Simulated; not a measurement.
# Ti4HBr: from a guess to a relaxed structure

The task: take a trial cell of Ti4HBr to zero force and stress.

Method: DFT PBE, scalar-relativistic, plane waves, PAW.

## Step 1: The structure to begin with

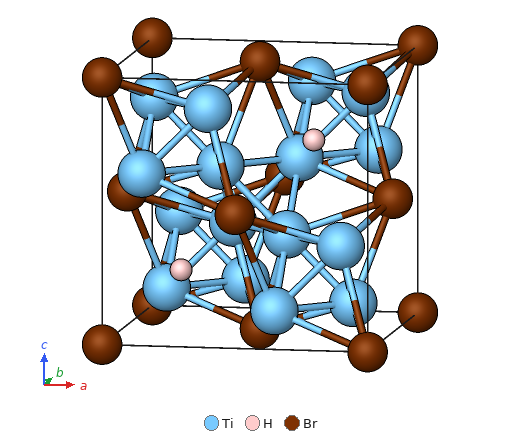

The starting structure, seen slightly off an axis (titanium blue, hydrogen pink, bromine brown). Atoms on the faces are drawn again on the opposite ones. The cell drawn here is the conventional one.

Structure file:

```cif
data_structure
_symmetry_space_group_name_H-M 'F-43m'
_symmetry_Int_Tables_number 216
_cell_length_a 7.0914
_cell_length_b 7.0914
_cell_length_c 7.0914
_cell_angle_alpha 90.000
_cell_angle_beta 90.000
_cell_angle_gamma 90.000
_cell_volume 356.61
loop_
_atom_site_label
_atom_site_type_symbol
_atom_site_symmetry_multiplicity
_atom_site_Wyckoff_symbol
_atom_site_fract_x
_atom_site_fract_y
_atom_site_fract_z
_atom_site_occupancy
Ti1 Ti 16 e 0.62514 0.12514 0.12514 1
H1 H 4 c 0.25000 0.25000 0.25000 1
Br1 Br 4 a 0.00000 0.00000 0.00000 1
```

A structure generator made this guess: species swapped into a database cell of TmInCu4 (F-43m, No. 216), with H on the Tm sites, Br on the In sites and Ti on the Cu sites. Its size is a rough estimate.

## Step 2: Probe: one point on a coarse mesh

input.yaml reads:

```yaml
crystal:
  lattice:
    - [0.0, 3.54568199, 3.54568199]
    - [3.54568199, 0.0, 3.54568199]
    - [3.54568199, 3.54568199, 0.0]
  atoms:
    - { symbol: Ti, position: [0.37486205, 0.37486205, 0.87541384], spin: 1.0 }
    - { symbol: Ti, position: [0.87541384, 0.37486205, 0.37486205], spin: 1.0 }
    - { symbol: Ti, position: [0.37486205, 0.37486205, 0.37486205], spin: 1.0 }
    - { symbol: Ti, position: [0.37486205, 0.87541384, 0.37486205], spin: 1.0 }
    - { symbol: H, position: [0.75, 0.75, 0.75] }
    - { symbol: Br, position: [0.0, 0.0, 0.0] }
basis:
  ecutwfc: 420
kpoints:
  mp_grid: { grid: [4, 4, 4] }
hamiltonian:
  xc: pbe
scf:
  occupations: { method: gaussian, width: 0.1 }
  lower_state_search: "off"
output:
  forces: true
  stress: true
  eigenvalues: true
  populations: true
magnetization:
  spin_polarized: true
```

The run is started by

```console
$ dft run input.yaml --threads 1 --pin off --max-ram 2560MiB --backend cpu --events-out ev --progress --plain --runs-dir out
```

Log, shortened:

```text
Warning: RAYON_NUM_THREADS=1 ignored (pool sized by the plan → 1); use --threads N
[...]
Pseudopotentials: kind: paw
Pseudopotential: Ti, paw, valence charge 12, recommended cutoff 420 eV (normal), Ti.paw
Pseudopotential: H, paw, valence charge 1, recommended cutoff 420 eV (normal), H.paw
Pseudopotential: Br, paw, valence charge 7, recommended cutoff 420 eV (normal), Br.paw
Functional definition: PBE
[...]
Crystal: 6 atoms, lattice volume = 89.152 Å³
Basis set: ecut = 420 eV, 1807 PW (Γ), exchange–correlation on 72×72×72 points (8 copies of the dense FFT grid, shifted against one another)
Bands: 36, of which v1, the nominal top of the filled ones, is band 28 counted from 1 (27 counted from 0)
Symmetry: 24 space group operations
[...]
  atom   3  Ti     0.40303077     0.40303077     0.40303077
  atom   4  Ti    -0.40303077     0.40303077    -0.40303077
  atom   5  H      0.00000000    -0.00000000    -0.00000000
  atom   6  Br     0.00000000    -0.00000000     0.00000000
[...]
--- Stress (GPa, compression-positive) ---
       13.895060      -0.000000      -0.000000
        0.000000      13.895060      -0.000000
        0.000000      -0.000000      13.895060
  P = ⅓ Tr σ = 13.8951 GPa (138.951 kbar)
--- Band table (eV; the first three rows and the last of 16) ---
[...]
--- Löwdin populations: 6 sites ---
  site symbol       q [e]    m [muB]
     0     Ti     11.8731     0.2602
     1     Ti     11.8731     0.2602
     2     Ti     11.8731     0.2602
     3     Ti     11.8731     0.2602
     4      H      1.2059    -0.0116
     5     Br      6.9053     0.0289
  spilling = 0.007079 (of n_electrons = 56.000000)
```

Wall time 5.2 s (1 thread of Intel Xeon 6975P-C (Granite Rapids), shared host); peak memory 0.39 GiB.

By site:

```csv
atom,moment in the atom's sphere (μB),Löwdin electrons
Ti1,0.17,11.87
Ti2,0.17,11.87
Ti3,0.17,11.87
Ti4,0.17,11.87
H5,0.03,1.21
Br6,0.03,6.91
```

The Löwdin counts miss 0.40 of the 56 electrons, which the atomic orbitals do not span, so they are no charges.

The probe gives pressure 13.9 GPa, largest force 0.70 eV/Å, gap on this mesh none (metal). A guess like this is first relaxed loosely on the coarse mesh.

## Step 3: Coarse relaxation

input.yaml, as its differences from that of step 2:

```diff
@@ -28 +28,6 @@
   spin_polarized: true
+relax:
+  adjacent_minimum: "off"
+  f_tol: 0.04
+  max_steps: 70
+  cell: { stress_tol: 0.4 }
```

The run is started by

```console
$ dft run input.yaml --threads 1 --pin off --max-ram 2560MiB --backend cpu --events-out ev --progress --plain --runs-dir out
```

Log:

```text
Warning: RAYON_NUM_THREADS=1 ignored (pool sized by the plan → 1); use --threads N
Engine: dft, x86_64-unknown-linux-gnu
Pseudopotentials: kind: paw
Pseudopotential: Ti, paw, valence charge 12, recommended cutoff 420 eV (normal), Ti.paw
Pseudopotential: H, paw, valence charge 1, recommended cutoff 420 eV (normal), H.paw
Pseudopotential: Br, paw, valence charge 7, recommended cutoff 420 eV (normal), Br.paw
Functional definition: PBE
  parameter kappa = 0.804
  parameter beta = 0.06672455060314922
  exchange = pbe_x(kappa = kappa, mu = beta*pi^2/3)
  correlation = pbe_c(beta = beta)
Crystal: 6 atoms, lattice volume = 89.152 Å³
Basis set: ecut = 420 eV, 1807 PW (Γ), exchange–correlation on 72×72×72 points (8 copies of the dense FFT grid, shifted against one another)
Bands: 36, of which v1, the nominal top of the filled ones, is band 28 counted from 1 (27 counted from 0)
Symmetry: 24 space group operations
Space group: F-43m (ITA 216), of the structure as read, at distance tolerance 4.5e-5 Å
Magnetic group: BNS 216.74 (UNI 1576), of the structure as read, at distance tolerance 4.5e-5 Å
k-points: 8 of 64 (time reversal used)
Non-local potential: Ti, projectors of the file, l = 0: 3, l = 1: 2, l = 2: 3, l = 3: 1
Non-local potential: H, projectors of the file, l = 0: 2, l = 1: 1
Non-local potential: Br, projectors of the file, l = 0: 2, l = 1: 2, l = 2: 2
PAW form: soft (Blöchl's): semilocal exchange-correlation on the pseudo side does not see the compensation charge
PAW one-centre angular grid: Ti, 590 points (default); XC on 64 Gauss nodes
PAW one-centre angular grid: H, 110 points (default); XC on 64 Gauss nodes
PAW one-centre angular grid: Br, 110 points (default); XC on 64 Gauss nodes
Starting moments: Σ|m| = 4 μB on 4 of 6 sites
Initial wavefunctions: pseudopotential atomic-orbital guess
Functional: x = pbe(κ = 0.804, μ = 0.2195149727645171), c = pbe(β = 0.06672455060314922)
SCF iter   1: F=—  HF=-12803.887046 eV  |F-HF|=—  |Δ(HF+E_count)|=         —  Δρ=1.04e-1 (↑6.43e-2 ↓1.04e-1)  dr2=5.95e1  dr2_m=1.13e0  M=1.721 μB ∫|m|=1.904 μB  β_m=0.30  ethr=3.10e-3  ⟨swp⟩=7.2  Hψ=2517  notcnv=0
preconditioner: auto → Kerker (q_TF=auto, 2.525 Å⁻¹)  [metal: Δε(μ)=0.062 eV  Ē_g=4.285 eV  σ=0.100 eV  W_gap=0.34  n_scr=26 (ndim 8)  ℏωp=19.3 eV  f_vac=0.000  D(μ)=5.38/eV (n_scr^D=58)]
spin=Collinear: Kerker preconditioning applied to the charge; magnetization (m = ρ↑ − ρ↓) channel mixes plain (no charge-response kernel on spin).
SCF iter   2: F=—  HF=-12796.489841 eV  |F-HF|=—  |Δ(HF+E_count)|=    7.40e0  Δρ=6.68e-2 (↑4.39e-2 ↓6.68e-2)  dr2=2.32e1  dr2_m=9.12e-1  M=1.178 μB ∫|m|=1.308 μB  β_m=0.30  ethr=3.10e-3  ⟨swp⟩=4.1  Hψ=1477  notcnv=0  defer=29
SCF iter   3: F=—  HF=-12791.579951 eV  |F-HF|=—  |Δ(HF+E_count)|=    4.91e0  Δρ=3.22e-2 (↑3.22e-2 ↓1.98e-2)  dr2=1.63e0  dr2_m=3.28e-1  M=1.788 μB ∫|m|=1.814 μB  β_m=0.30  ethr=3.10e-3  ⟨swp⟩=4.4  Hψ=1456  notcnv=0  defer=31
SCF iter   4: F=—  HF=-12791.131772 eV  |F-HF|=—  |Δ(HF+E_count)|=   4.48e-1  Δρ=2.19e-2 (↑2.19e-2 ↓1.34e-2)  dr2=2.65e-1  dr2_m=1.82e-1  M=1.747 μB ∫|m|=1.767 μB  β_m=0.30  ethr=2.91e-3  ⟨swp⟩=2.8  Hψ=981  notcnv=0  defer=24
SCF iter   5: F=—  HF=-12791.116074 eV  |F-HF|=—  |Δ(HF+E_count)|=   1.57e-2  Δρ=1.35e-2 (↑1.07e-2 ↓1.35e-2)  dr2=4.46e-2  dr2_m=1.08e-1  M=1.656 μB ∫|m|=1.676 μB  β_m=0.30  ethr=4.73e-4  ⟨swp⟩=2.2  Hψ=1053  notcnv=0  defer=24
SCF iter   6: F=—  HF=-12791.121278 eV  |F-HF|=—  |Δ(HF+E_count)|=   5.20e-3  Δρ=9.59e-3 (↑8.66e-3 ↓9.59e-3)  dr2=4.91e-3  dr2_m=6.67e-2  M=1.593 μB ∫|m|=1.613 μB  β_m=0.30  ethr=7.97e-5  ⟨swp⟩=2.4  Hψ=1077  notcnv=0  defer=24
SCF iter   7: F=—  HF=-12791.131364 eV  |F-HF|=—  |Δ(HF+E_count)|=   1.01e-2  Δρ=7.16e-3 (↑7.16e-3 ↓7.15e-3)  dr2=1.30e-3  dr2_m=4.11e-2  M=1.541 μB ∫|m|=1.561 μB  β_m=0.30  ethr=8.76e-6  ⟨swp⟩=2.5  Hψ=871  notcnv=0  defer=24
Mixer restart at iter 7: flushing history
spin-set hold released at iteration 7 (site moments contracting): the magnetisation degrees of freedom join the quasi-Newton model from the next iteration; the mixer history was flushed
SCF iter   8: F=—  HF=-12791.137675 eV  |F-HF|=—  |Δ(HF+E_count)|=   6.31e-3  Δρ=5.62e-3 (↑5.59e-3 ↓5.62e-3)  dr2=7.73e-4  dr2_m=2.53e-2  M=1.498 μB ∫|m|=1.518 μB  β_m=0.61  ethr=2.31e-6  ⟨swp⟩=2.2  Hψ=762  notcnv=0  defer=24
SCF iter   9: F=—  HF=-12791.148517 eV  |F-HF|=—  |Δ(HF+E_count)|=   1.08e-2  Δρ=7.97e-4 (↑7.97e-4 ↓7.88e-4)  dr2=3.48e-5  dr2_m=5.00e-4  M=1.316 μB ∫|m|=1.337 μB  β_m=0.82  ethr=1.38e-6  ⟨swp⟩=3.0  Hψ=1107  notcnv=0  defer=24
SCF iter  10: F=—  HF=-12791.149107 eV  |F-HF|=—  |Δ(HF+E_count)|=   5.90e-4  Δρ=3.36e-4 (↑3.21e-4 ↓3.36e-4)  dr2=1.53e-5  dr2_m=8.39e-5  M=1.253 μB ∫|m|=1.273 μB  β_m=0.91  ethr=6.22e-8  ⟨swp⟩=3.2  Hψ=1157  notcnv=0  defer=24
SCF iter  11: F=—  HF=-12791.149407 eV  |F-HF|=—  |Δ(HF+E_count)|=   2.99e-4  Δρ=1.59e-4 (↑1.59e-4 ↓1.37e-4)  dr2=6.47e-6  dr2_m=1.67e-5  M=1.189 μB ∫|m|=1.207 μB  β_m=0.96  ethr=2.74e-8  ⟨swp⟩=3.0  Hψ=1131  notcnv=0  defer=24
SCF iter  12: F=—  HF=-12791.149491 eV  |F-HF|=—  |Δ(HF+E_count)|=   8.41e-5  Δρ=7.80e-5 (↑5.88e-5 ↓7.80e-5)  dr2=4.32e-6  dr2_m=2.84e-6  M=1.148 μB ∫|m|=1.165 μB  β_m=0.98  ethr=1.16e-8  ⟨swp⟩=3.0  Hψ=1170  notcnv=0  defer=24
SCF iter  13: F=—  HF=-12791.149507 eV  |F-HF|=—  |Δ(HF+E_count)|=   1.65e-5  Δρ=2.44e-5 (↑2.44e-5 ↓1.72e-5)  dr2=4.87e-7  dr2_m=2.59e-7  M=1.126 μB ∫|m|=1.142 μB  β_m=0.99  ethr=7.71e-9  ⟨swp⟩=3.0  Hψ=1096  notcnv=0  defer=24
iter 14 did not close the SCF: its close was put off for a magnetic moment that had not settled (scf_convergence_deferred on its scf_iter line)
SCF iter  14: F=-12791.149509 eV  HF=-12791.149508 eV  |F-HF|=4.56e-8  |Δ(HF+E_count)|=   1.31e-6  Δρ=5.89e-6 (↑5.85e-6 ↓5.89e-6)  dr2=1.61e-8  dr2_m=2.40e-8  M=1.120 μB ∫|m|=1.136 μB  β_m=0.99  ethr=1.79e-10  ⟨swp⟩=11.6  Hψ=3345  notcnv=0
iter 15 did not close the SCF: its close was put off for a magnetic moment that had not settled (scf_convergence_deferred on its scf_iter line)
SCF iter  15: F=-12791.149509 eV  HF=-12791.149509 eV  |F-HF|=5.76e-9  |Δ(HF+E_count)|=   9.44e-8  Δρ=2.11e-6 (↑1.78e-6 ↓2.11e-6)  dr2=7.58e-10  dr2_m=2.85e-9  M=1.120 μB ∫|m|=1.136 μB  β_m=1.00  ethr=2.88e-11  ⟨swp⟩=2.0  Hψ=1902  notcnv=0
iter 16 did not close the SCF: its close was put off for a magnetic moment that had not settled (scf_convergence_deferred on its scf_iter line)
SCF iter  16: F=-12791.149509 eV  HF=-12791.149509 eV  |F-HF|=3.29e-10  |Δ(HF+E_count)|=   1.14e-8  Δρ=7.15e-7 (↑5.65e-7 ↓7.15e-7)  dr2=2.57e-10  dr2_m=2.83e-10  M=1.120 μB ∫|m|=1.136 μB  β_m=1.00  ethr=1.35e-12  ⟨swp⟩=1.1  Hψ=1785  notcnv=0
SCF iter  17: F=-12791.149509 eV  HF=-12791.149509 eV  |F-HF|=2.91e-11  |Δ(HF+E_count)|=   1.30e-9  Δρ=1.92e-7 (↑1.63e-7 ↓1.92e-7)  dr2=9.54e-12  dr2_m=2.27e-11  M=1.120 μB ∫|m|=1.136 μB  ethr=1.00e-12  ⟨swp⟩=1.0  Hψ=1633  notcnv=0
SCF 1 converged in 17 iterations: F = -12791.149509 eV  dr2 = 9.54e-12
relax step   1: F+E_penalty+E_count = -12791.14950858 eV  Δ(F+E_penalty+E_count) = +0.000e0 eV  max|allowed force component| = 4.030e-1 eV/Å  Δτ_max = 0.0000 Å  P = +13.895 GPa  Ω = 89.152 Å³  (17 SCF iters, dr2 threshold 1.00e-7 eV, accepted)
[... 24 lines left out ...]
relax step   2: F+E_penalty+E_count = -12791.80811642 eV  Δ(F+E_penalty+E_count) = -6.586e-1 eV  max|allowed force component| = 2.785e-1 eV/Å  Δτ_max = 0.0139 Å  P = +5.016 GPa  Ω = 100.331 Å³  energy of the carried Pulay correction = -2.661e-3 eV  (13 SCF iters, dr2 threshold 6.00e-7 eV, accepted)
[... 19 lines left out ...]
relax step   3: F+E_penalty+E_count = -12791.99220559 eV  Δ(F+E_penalty+E_count) = -1.841e-1 eV  max|allowed force component| = 5.238e-2 eV/Å  Δτ_max = 0.0237 Å  P = +1.380 GPa  Ω = 108.163 Å³  energy of the carried Pulay correction = -4.347e-3 eV  (11 SCF iters, dr2 threshold 6.00e-7 eV, accepted)
[... 15 lines left out ...]
relax step   4: F+E_penalty+E_count = -12792.00493117 eV  Δ(F+E_penalty+E_count) = -1.273e-2 eV  max|allowed force component| = 5.361e-3 eV/Å  Δτ_max = 0.0068 Å  P = -0.169 GPa  Ω = 111.376 Å³  energy of the carried Pulay correction = -5.001e-3 eV  (8 SCF iters, dr2 threshold 6.00e-7 eV, accepted)
[... 11 lines left out ...]
relax step   5: F+E_penalty+E_count = -12792.02241742 eV  Δ(F+E_penalty+E_count) = -1.749e-2 eV  max|allowed force component| = 4.804e-3 eV/Å  Δτ_max = 0.0000 Å  P = +0.191 GPa  Ω = 111.376 Å³  stress off target by 1.91e-1 GPa  SCF on the basis re-selected at this cell (its energy is not comparable with the rows above)  (5 SCF iters)
basis re-selected at this cell: Δ(F+E_penalty+E_count) = -1.749e-2 eV, ΔP = +0.361 GPa vs the last step (what re-selecting the basis moved, of the pressure what is left beyond the Pulay correction that the steps carried, after the strain that the cell walked since its last selection, with what the two solves' SCF thresholds leave and, on support functions, any second-order correction that the steps lacked; it is no measure of the basis error at this ecutwfc). The dense FFT grid was sized anew with the basis: this SCF ran on 40×40×40 points, the steps before it on 36×36×36, so part of this shift can come from that change (see relax.cell in the input reference). This SCF's stress stands 1.91e-1 GPa from its target on what of the cell is left free (relax.cell.stress_tol is 4.00e-1 GPa) and its largest allowed force component is 4.80e-3 eV/Å (relax.f_tol is 4.00e-2 eV/Å): within both
SCF converged after 5 iterations
Magnetization: 3.0801 μB (29.5400 up, 26.4600 down)
Absolute magnetization: 3.1784 μB (∫|ρ↑−ρ↓|, with the PAW one-centre terms)
Spin contamination: 0.0179 ħ² per cell (⟨S²⟩ above its minimum at these occupations)
Per-site moments (μB) at R_I (Å): [(0.5179026805889967, 1.0829349564615032), (0.5179026805889959, 1.082934956461503), (0.5179026805889967, 1.0829349564615034), (0.5179026805889961, 1.082934956461503), (0.004150828733460048, 1.3029504010328008), (0.02679323963515636, 1.3095423629983958)]
Free energy (F): -12792.022417 eV
Harris-Foulkes:  -12792.022417 eV  (|F-HF|=3.79e-9)
Internal energy: -12791.990890 eV  (E = F + TS)
E sigma→0 (E₀):  -12792.006654 eV
Entropy (-TS):   -0.031528 eV (-5.255 meV/atom)
Fermi energy:    9.988594 eV
--- Per-component energies (eV) ---
  E_band       = -773.328285
  E_kinetic    = 1239.172136
  E_local      = -4730.886677  (includes V_loc(G=0)·N_el)
  E_nonlocal   = 115.539857
  E_hartree    = 1953.134700
  E_xc         = -658.774428
  E_vxc        = -597.236037  (∫ρ·V_xc dr)
  E_paw        = -6444.183340  (= ΣΔE_a)
  E_vpaw       = -706.184811  (= ΣTr[D̂ρ^β])
  E_aug_tail   = -0.000243  (compensation charges beyond the density's cutoff)
  E_ewald      = -4265.992894
  E_smearing   = -0.031528  (= −TS)
  E_closure    = -0.000000  (closes the sum)
  Σ components = -12792.022417   (vs F -12792.022417, Δ=0.00e0)
--- Forces (eV/Å), atoms counted from 1 ---
  atom   1  Ti    -0.00480406    -0.00480406     0.00480406
  atom   2  Ti     0.00480406    -0.00480406    -0.00480406
  atom   3  Ti     0.00480406     0.00480406     0.00480406
  atom   4  Ti    -0.00480406     0.00480406    -0.00480406
  atom   5  H     -0.00000000    -0.00000000    -0.00000000
  atom   6  Br    -0.00000000     0.00000000     0.00000000
  max |Σ_I F_I| component: 7.78e-17 eV/Å
--- Stress (GPa, compression-positive) ---
        0.191354       0.000000       0.000000
        0.000000       0.191354       0.000000
        0.000000       0.000000       0.191354
  P = ⅓ Tr σ = 0.1914 GPa (1.914 kbar)
--- Band table (eV; the first three rows and the last of 16) ---
  k-point 0 ↑: bands = ["-46.9882", "-46.7887", "-46.7887", "-46.7887", "-23.6969", "-23.5182", "-23.5182", "-23.5182", "-23.4334", "-23.4334", "-23.0440", "-23.0440", "-23.0440", "-22.5848", "-22.5848", "-22.5848", "-7.1129", "4.3032", "4.3032", "4.3032", "4.9708", "6.8501", "8.0750", "8.0750", "8.0750", "9.1388", "9.1388", "9.6165", "9.6165", "9.6165", "10.9678", "12.0458", "12.0458", "12.0458", "12.1772", "12.1772"]
[... 3 lines left out ...]
--- Relaxed structure (4 steps of the walk, 4 accepted, 1 SCFs on fresh bases) ---
  F+E_penalty+E_count = -12792.02241742 eV   max|allowed force component| = 4.804e-3 eV/Å   (the final SCF, on the basis selected at the relaxed cell)
  cell:  # Å, volume = 111.3760 Å³
    - [2.420301715625405e-33, 3.8187439696121683, 3.8187439696121683]
    - [3.8187439696121683, 2.9553157790794417e-33, 3.8187439696121683]
    - [3.8187439696121683, 3.8187439696121683, 3.1336538002307874e-33]
  atoms:
    - { symbol: Ti, position: [0.37847017042516357, 0.37847017042516357, 0.8645894887245096] }
    - { symbol: Ti, position: [0.8645894887245096, 0.37847017042516357, 0.3784701704251636] }
    - { symbol: Ti, position: [0.37847017042516357, 0.37847017042516357, 0.37847017042516357] }
    - { symbol: Ti, position: [0.37847017042516357, 0.8645894887245096, 0.3784701704251636] }
    - { symbol: H, position: [0.7499999999999998, 0.7499999999999998, 0.7499999999999998] }
    - { symbol: Br, position: [2.513683012226883e-17, 2.5177600921813865e-17, 2.591147531362451e-17] }
--- Löwdin populations: 6 sites ---
  site symbol       q [e]    m [muB]
     0     Ti     11.8080     0.7443
     1     Ti     11.8080     0.7443
     2     Ti     11.8080     0.7443
     3     Ti     11.8080     0.7443
     4      H      1.2297    -0.0693
     5     Br      7.1271     0.0253
  spilling = 0.007342 (of n_electrons = 56.000000)
```

Run time: 18 s. Hardware: 1 thread of Intel Xeon 6975P-C (Granite Rapids), shared host; peak memory 0.41 GiB.

The steps of the relaxation:

| step | energy from step 1 (eV/cell) | largest force component (eV/Å) | pressure (GPa) | volume (Å³) |
| --- | --- | --- | --- | --- |
| 1 | 0.0000 | 0.4030 | 13.90 | 89.15 |
| 2 | -0.6586 | 0.2785 | 5.02 | 100.33 |
| 3 | -0.8427 | 0.0524 | 1.38 | 108.16 |
| 4 | -0.8554 | 0.0054 | -0.17 | 111.38 |
| 5 | -0.8729 | 0.0048 | 0.19 | 111.38 |

Step 1 is the start. Step 5 repeats the geometry before it on a plane-wave basis chosen anew for that cell, so its energy need not be comparable with the rows above.

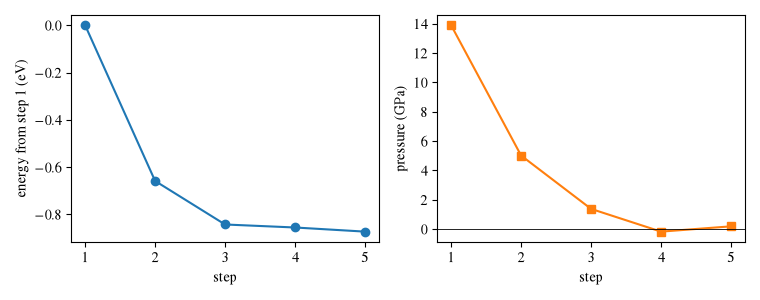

Energy and pressure along the relaxation.

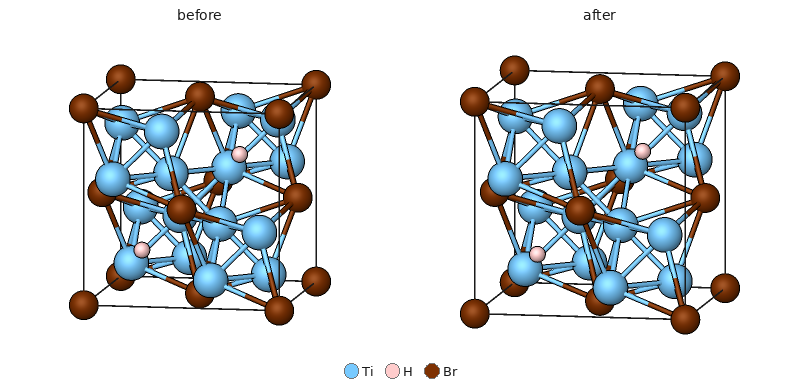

The structure before (left) and after (right) the relaxation, drawn at the same scale.

Lengths and angles in the start's conventional setting:

|  | before | after | change |
| --- | --- | --- | --- |
| a (Å) | 7.091 | 7.637 | +7.7 % |
| b (Å) | 7.091 | 7.637 | +7.7 % |
| c (Å) | 7.091 | 7.637 | +7.7 % |
| volume (Å³/atom) | 14.86 | 18.56 | +24.9 % |
| shortest distance (Å) | 2.504 | 2.625 | +4.8 % |
| space group (0.01 Å) | F-43m | F-43m | same |

Forces and stress were held to the start's 24 operations: a distortion of lower symmetry was not tested.

Per atom:

```csv
atom,moment in the atom's sphere (μB),Löwdin electrons
Ti1,0.52,11.81
Ti2,0.52,11.81
Ti3,0.52,11.81
Ti4,0.52,11.81
H5,0.00,1.23
Br6,0.03,7.13
```

The Löwdin counts miss 0.41 of the 56 electrons, which the atomic orbitals do not span, so they are no charges.

(Continued in part 2 of 3.)
